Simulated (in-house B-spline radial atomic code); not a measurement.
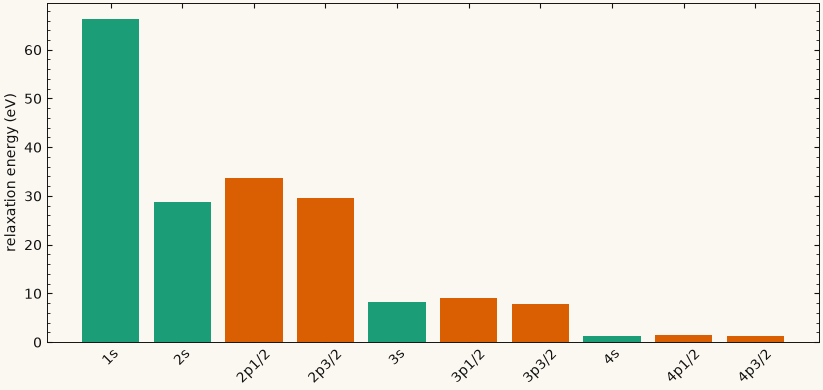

The Pb⁴⁰⁺ ion in the configuration [Kr] 4d6 (open shells shared over both j by 2j + 1). The calculation used an in-house B-spline radial code at this level: Dirac-Hartree-Fock, average of configuration, Fermi nucleus, basis-set limit. One electron is taken from each of the shells shown in turn, and the ion is relaxed; bars are coloured by l. The plot shows the relaxation energy, Koopmans' value −ε less the difference of self-consistent energies.

**Read the relaxation energies.**

Among the shells shown the largest bar is that of 1s. 1s: −ε = 90.37 keV, relaxed 90.31 keV, relaxation 66.2 eV; 2s: −ε = 17.78 keV, relaxed 17.75 keV, relaxation 28.7 eV; 2p1/2: −ε = 17.11 keV, relaxed 17.08 keV, relaxation 33.6 eV; 2p3/2: −ε = 14.92 keV, relaxed 14.89 keV, relaxation 29.5 eV; 3s: −ε = 5657 eV, relaxed 5648 eV, relaxation 8.18 eV; 3p1/2: −ε = 5362 eV, relaxed 5353 eV, relaxation 9.12 eV; 3p3/2: −ε = 4856 eV, relaxed 4849 eV, relaxation 7.80 eV; 4s: −ε = 2471 eV, relaxed 2470 eV, relaxation 1.34 eV.

Time and hardware: 11 timed runs behind this took 0.71 to 0.87 s of wall time each (median 0.79 s), on one thread (processor not recorded).
